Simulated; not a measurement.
# CH3Cl2SV: single points with varied inputs, part 2 of 2

Gaussian basis; the settings change from run to run.

## 7. BLYP/def2-mTZVPP

This run has charge +1, multiplicity 2, D4 dispersion.

in.yaml reads:

```yaml
crystal:
  periodic: [false, false, false]
  atoms:
    - {symbol: C, position_ang: [-0.677932, -0.216184, 0.788119]}
    - {symbol: V, position_ang: [0.600631, 0.167153, -0.682702]}
    - {symbol: S, position_ang: [1.975938, -1.240262, -0.449037]}
    - {symbol: Cl, position_ang: [-0.485555, -0.085251, -2.499940]}
    - {symbol: Cl, position_ang: [1.387758, 2.111065, -0.298299]}
    - {symbol: H, position_ang: [-1.091406, -1.217584, 0.662026]}
    - {symbol: H, position_ang: [-0.166074, -0.127239, 1.747286]}
    - {symbol: H, position_ang: [-1.451060, 0.551102, 0.676848]}
basis:
  gaussian: {orbitals: def2-mTZVPP}
total_charge: 1
magnetization: {spin_polarized: true, initial_magnetization: 1}
hamiltonian: {xc: {name: BLYP}, dispersion: d4}
output: {forces: true}
```

The run is started by

```bash
dft run in.yaml --threads 4 --pin off --events-out ev --progress --plain --max-ram 10444MiB
```

The log of the run:

```text
Functional definition: BLYP
  name "BLYP"
  cite "Becke, Phys. Rev. A 38, 3098 (1988) doi:10.1103/PhysRevA.38.3098"
  cite "Lee, Yang & Parr, Phys. Rev. B 37, 785 (1988) doi:10.1103/PhysRevB.37.785"
  parameter beta = 0.0042
  parameter a = 0.04918
  parameter b = 0.132
  parameter c = 0.2533
  parameter d = 0.349
  exchange = b88_x(beta = beta)
  correlation = lyp_c(a = a, b = b, c = c, d = d)
1488 factors; their error is unknown
mean field evaluation 1: about -62585.9067 eV, gradient 1.5e2 eV
mean field evaluation 2: about -62280.2885 eV, gradient 2.6e2 eV
mean field evaluation 4: about -62471.4993 eV, gradient 2.3e2 eV
mean field evaluation 8: about -62650.5440 eV, gradient 6.0e0 eV
mean field evaluation 16: about -62650.7324 eV, gradient 3.5e-2 eV
mean field evaluation 32: about -62650.7324 eV, gradient 1.2e-5 eV
mean field evaluation 64: about -62650.4023 eV, gradient 6.5e-2 eV
mean field -62650.73238483 eV, -2302.3719489508 hartree, gradient 1.2e-5 eV, S^2 0.758847; 8 other end points of the search recorded, 0 dependent functions left out
the calculation of the forces begins
reference -62650.73277900 eV, -2302.3719634364 hartree; 41, 40 occupied and 107, 108 virtual orbitals, 1488 factors
Total energy: -62651.24472500 eV, -2302.3907771050 hartree
Atom 0 at    -0.677932    -0.216184     0.788119 Å, force    -0.076884     0.048636     0.018997 eV/Å
Atom 1 at     0.600631     0.167153    -0.682702 Å, force    -2.621374     2.653917    -0.416301 eV/Å
Atom 2 at     1.975938    -1.240262    -0.449037 Å, force     2.531662    -2.429571     0.269472 eV/Å
Atom 3 at    -0.485555    -0.085251    -2.499940 Å, force     0.044014    -0.189511    -0.133218 eV/Å
Atom 4 at     1.387758     2.111065    -0.298299 Å, force     0.222220     0.019460     0.075559 eV/Å
Atom 5 at    -1.091406    -1.217584     0.662026 Å, force    -0.100809    -0.307302    -0.025969 eV/Å
Atom 6 at    -0.166074    -0.127239     1.747286 Å, force     0.160574     0.000097     0.281128 eV/Å
Atom 7 at    -1.451060     0.551102     0.676848 Å, force    -0.159404     0.204273    -0.069669 eV/Å
Dipole moment:    -0.061926    -0.223108     0.275468 e Å
```

It took 4.5 s on 4 threads of AMD EPYC 9R45, shared host.

Largest force 3.753 eV/Å, ⟨S²⟩ 0.759.

## 8. B3LYP5/def2-SVP

Set apart from the defaults: high accuracy, the search for lower states set to light.

Changes to in.yaml since step 7:

```diff
@@ -12,6 +12,5 @@
 basis:
-  gaussian: {orbitals: def2-mTZVPP}
-total_charge: 1
-magnetization: {spin_polarized: true, initial_magnetization: 1}
-hamiltonian: {xc: {name: BLYP}, dispersion: d4}
-output: {forces: true}
+  gaussian: {orbitals: def2-SVP}
+hamiltonian: {xc: {name: B3LYP5}}
+accuracy: high
+scf: {lower_state_search: light}
```

Launched as before.

The log of the run:

```text
Functional definition: B3LYP5
  name "B3LYP5"
  cite "Stephens, Devlin, Chabalowski & Frisch, J. Phys. Chem. 98, 11623 (1994) doi:10.1021/j100096a001"
  cite "Becke, Phys. Rev. A 38, 3098 (1988) doi:10.1103/PhysRevA.38.3098"
  cite "Lee, Yang & Parr, Phys. Rev. B 37, 785 (1988) doi:10.1103/PhysRevB.37.785"
  cite "Vosko, Wilk & Nusair, Can. J. Phys. 58, 1200 (1980) doi:10.1139/p80-159"
  parameter a0 = 0.2
  parameter ax = 0.72
  parameter ac = 0.81
  exchange = (1 - a0 - ax)*slater_x + ax*b88_x + a0*exact_x
  correlation = (1 - ac)*vwn5_c + ac*lyp_c
2519 factors; integrals over basis functions are off by at most 7.4e-9 eV
mean field evaluation 1: about -62628.8558 eV, gradient 5.1e1 eV
mean field evaluation 2: about -62596.4478 eV, gradient 1.3e2 eV
mean field evaluation 4: about -62624.6485 eV, gradient 7.9e1 eV
mean field evaluation 8: about -62635.7040 eV, gradient 5.6e-1 eV
mean field evaluation 16: about -62635.7052 eV, gradient 2.7e-8 eV
mean field -62635.70521177 eV, -2301.8197105265 hartree, gradient 2.7e-8 eV, S^2 0.000000; 0 other end points of the search recorded, 0 dependent functions left out
reference -62635.70526109 eV, -2301.8197123393 hartree; 41, 41 occupied and 73, 73 virtual orbitals, 2519 factors
Total energy: -62635.70526109 eV, -2301.8197123393 hartree
```

Wall time 2 s (4 threads of AMD EPYC 9R45, shared host); peak memory 0.6 GiB.

## 9. PBEsol/cc-pVDZ

Options: atoms shaken by 0.15 Å, D3(BJ) dispersion, high accuracy.

in.yaml reads:

```yaml
crystal:
  periodic: [false, false, false]
  atoms:
    - {symbol: C, position_ang: [-0.614810, -0.280814, 0.819506]}
    - {symbol: V, position_ang: [0.547261, 0.186493, -0.624074]}
    - {symbol: S, position_ang: [2.026146, -1.278477, -0.371879]}
    - {symbol: Cl, position_ang: [-0.604786, 0.101721, -2.376415]}
    - {symbol: Cl, position_ang: [1.406354, 1.918165, -0.311769]}
    - {symbol: H, position_ang: [-0.943034, -1.175923, 0.641056]}
    - {symbol: H, position_ang: [-0.295254, -0.197633, 1.739674]}
    - {symbol: H, position_ang: [-1.522705, 0.350437, 0.611147]}
basis:
  gaussian: {orbitals: cc-pVDZ}
hamiltonian: {xc: {name: PBEsol}, dispersion: d3bj}
accuracy: high
output: {forces: true}
```

Launched as before.

The log of the run:

```text
Functional definition: PBEsol
  name "PBEsol"
  cite "Perdew et al., Phys. Rev. Lett. 100, 136406 (2008) doi:10.1103/PhysRevLett.100.136406"
  cite "Perdew, Burke & Ernzerhof, Phys. Rev. Lett. 77, 3865 (1996) doi:10.1103/PhysRevLett.77.3865"
  parent pbesol
  exchange = pbesol_x
  correlation = pbesol_c
3006 factors; integrals over basis functions are off by at most 3.7e-9 eV
mean field evaluation 1: about -62510.2576 eV, gradient 1.5e2 eV
mean field evaluation 2: about -62285.8475 eV, gradient 2.8e2 eV
mean field evaluation 4: about -62526.1505 eV, gradient 8.3e1 eV
mean field evaluation 8: about -62536.2331 eV, gradient 8.3e1 eV
mean field evaluation 16: about -62549.7582 eV, gradient 2.2e-7 eV
mean field -62549.75823811 eV, -2298.6612175017 hartree, gradient 2.5e-8 eV, S^2 0.000000; 0 other end points of the search recorded, 0 dependent functions left out
the calculation of the forces begins
reference -62549.75824470 eV, -2298.6612177438 hartree; 41, 41 occupied and 85, 85 virtual orbitals, 3006 factors
Total energy: -62549.89548576 eV, -2298.6662612597 hartree
Atom 0 at    -0.614810    -0.280814     0.819506 Å, force    -1.381414     5.517627    -3.843252 eV/Å
Atom 1 at     0.547261     0.186493    -0.624074 Å, force     0.811765    -4.757765    -0.386079 eV/Å
Atom 2 at     2.026146    -1.278477    -0.371879 Å, force    -1.253440     1.095092    -0.477635 eV/Å
Atom 3 at    -0.604786     0.101721    -2.376415 Å, force    -0.367591    -0.162453    -0.758336 eV/Å
Atom 4 at     1.406354     1.918165    -0.311769 Å, force     1.620869     3.825325     0.772076 eV/Å
Atom 5 at    -0.943034    -1.175923     0.641056 Å, force    -1.917141    -6.566377    -1.312732 eV/Å
Atom 6 at    -0.295254    -0.197633     1.739674 Å, force     2.146884     0.705784     5.774942 eV/Å
Atom 7 at    -1.522705     0.350437     0.611147 Å, force     0.340068     0.342766     0.231016 eV/Å
Dipole moment:    -0.304375     0.195471     0.251970 e Å
```

Run time: 4.6 s. Hardware: 4 threads of AMD EPYC 9R45, shared host.

Largest force 6.965 eV/Å, dipole 2.12 D.

## 10. SVWN5/cc-pVTZ

Options: charge -1, multiplicity 2, restricted open-shell orbitals, finite nuclei, relativity set to none.

in.yaml reads:

```yaml
crystal:
  periodic: [false, false, false]
  atoms:
    - {symbol: C, position_ang: [-0.677932, -0.216184, 0.788119]}
    - {symbol: V, position_ang: [0.600631, 0.167153, -0.682702]}
    - {symbol: S, position_ang: [1.975938, -1.240262, -0.449037]}
    - {symbol: Cl, position_ang: [-0.485555, -0.085251, -2.499940]}
    - {symbol: Cl, position_ang: [1.387758, 2.111065, -0.298299]}
    - {symbol: H, position_ang: [-1.091406, -1.217584, 0.662026]}
    - {symbol: H, position_ang: [-0.166074, -0.127239, 1.747286]}
    - {symbol: H, position_ang: [-1.451060, 0.551102, 0.676848]}
basis:
  gaussian: {orbitals: cc-pVTZ, nuclear_model: gaussian}
total_charge: -1
magnetization: {spin_polarized: false, initial_magnetization: 1}
hamiltonian: {xc: {name: SVWN5}, pseudopotentials: {relativity: none}}
output: {forces: true}
```

Launched as before.

The log of the run:

```text
Functional definition: SVWN5
  name "SVWN5"
  cite "Dirac, Proc. Camb. Phil. Soc. 26, 376 (1930) doi:10.1017/S0305004100016108"
  cite "Slater, Phys. Rev. 81, 385 (1951) doi:10.1103/PhysRev.81.385"
  cite "Vosko, Wilk & Nusair, Can. J. Phys. 58, 1200 (1980) doi:10.1139/p80-159"
  exchange = slater_x
  correlation = vwn5_c
1656 factors; their error is unknown
mean field evaluation 1: about -62464.5263 eV, gradient 8.1e1 eV
mean field evaluation 2: about -62299.6416 eV, gradient 2.2e2 eV
mean field evaluation 4: about -62372.9608 eV, gradient 2.7e2 eV
mean field evaluation 8: about -62478.2749 eV, gradient 2.4e0 eV
mean field evaluation 16: about -62478.2523 eV, gradient 2.5e-5 eV
mean field evaluation 32: about -62476.6168 eV, gradient 1.5e1 eV
mean field evaluation 64: about -62478.2220 eV, gradient 3.9e0 eV
mean field evaluation 96: about -62478.3013 eV, gradient 4.7e-2 eV
mean field -62478.25227287 eV, -2296.0334217476 hartree, gradient 8.1e-6 eV, S^2 0.750000; 10 other end points of the search recorded, 0 dependent functions left out
the calculation of the forces begins
reference -62478.25233586 eV, -2296.0334240623 hartree; 42, 41 occupied and 200, 201 virtual orbitals, 1656 factors
Total energy: -62478.25233586 eV, -2296.0334240623 hartree
Atom 0 at    -0.677932    -0.216184     0.788119 Å, force     0.085172    -0.121551     0.056129 eV/Å
Atom 1 at     0.600631     0.167153    -0.682702 Å, force    -0.320840     0.397922    -0.127621 eV/Å
Atom 2 at     1.975938    -1.240262    -0.449037 Å, force     1.265863    -1.413063     0.333016 eV/Å
Atom 3 at    -0.485555    -0.085251    -2.499940 Å, force    -0.768235    -0.033270    -0.976752 eV/Å
Atom 4 at     1.387758     2.111065    -0.298299 Å, force     0.272619     1.187291     0.247131 eV/Å
Atom 5 at    -1.091406    -1.217584     0.662026 Å, force    -0.272159    -0.269744     0.063986 eV/Å
Atom 6 at    -0.166074    -0.127239     1.747286 Å, force    -0.000815     0.050611     0.384426 eV/Å
Atom 7 at    -1.451060     0.551102     0.676848 Å, force    -0.261605     0.201804     0.019685 eV/Å
Dipole moment:    -0.229682     0.171239     0.024521 e Å
```

Run time: 6.5 s. Hardware: 4 threads of AMD EPYC 9R45, shared host; peak memory 1 GiB.

Largest force 1.926 eV/Å.

## 11. The runs in one table

```tsv
level	charge	multiplicity	geometry	functions	energy (eV)	time
B97/cc-pVDZ	0	1	shaken	126	-62648.602	11 s
BLYP/def2-mTZVPP	0	3	relaxed	148	-62657.936	1.9 s
B2GP-PLYP/def2-TZVPD	0	1	relaxed, point charge	250	-62638.194	11 s
r2SCANh/cc-pVTZ	0	1	scaled, point charge	242	-62871.272	2.5 s
r2SCANh/cc-pVTZ-DK	0	1	relaxed	242	-62907.417	4.1 s
BLYP/def2-mTZVPP	1	2	relaxed	148	-62651.245	4.5 s
B3LYP5/def2-SVP	0	1	relaxed	114	-62635.705	2 s
PBEsol/cc-pVDZ	0	1	shaken	126	-62549.895	4.6 s
SVWN5/cc-pVTZ	-1	2	relaxed	242	-62478.252	6.5 s
```

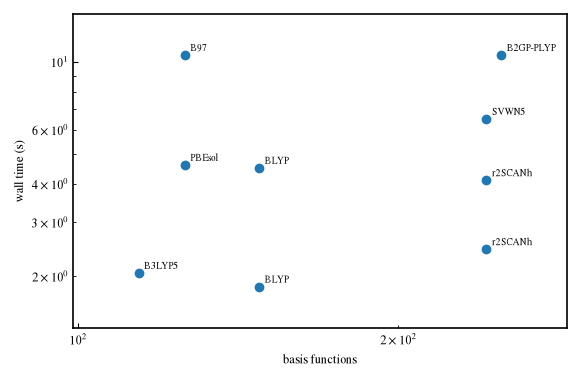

Wall time against the number of basis functions (shared host).

## 12. Summary of results

The summary covers parts 1 to 2.

```
                                         quantity                    value
                                             runs                        9
                                         quickest  BLYP/def2-mTZVPP, 1.9 s
                                          slowest        B97/cc-pVDZ, 11 s
spread of total energies, same state and geometry                 271.7 eV
```

B97/cc-pVDZ took 6 times as long as BLYP/def2-mTZVPP. The jobs differ in tasks and options as well as level. The totals spread over 272 eV; they can't be compared across methods or bases. Some of these runs are scalar-relativistic and others not, which shifts the totals of all-electron atoms past neon by several eV an atom and more; core potentials, where a basis has them, take the core out of the total altogether. At the PBE0-D4/def2-TZVP geometry and in the same state, the sound runs without point charges leave forces up to 0.38 eV/Å (r2SCANh/cc-pVTZ-DK), against 16.0 eV/Å where the atoms were moved.
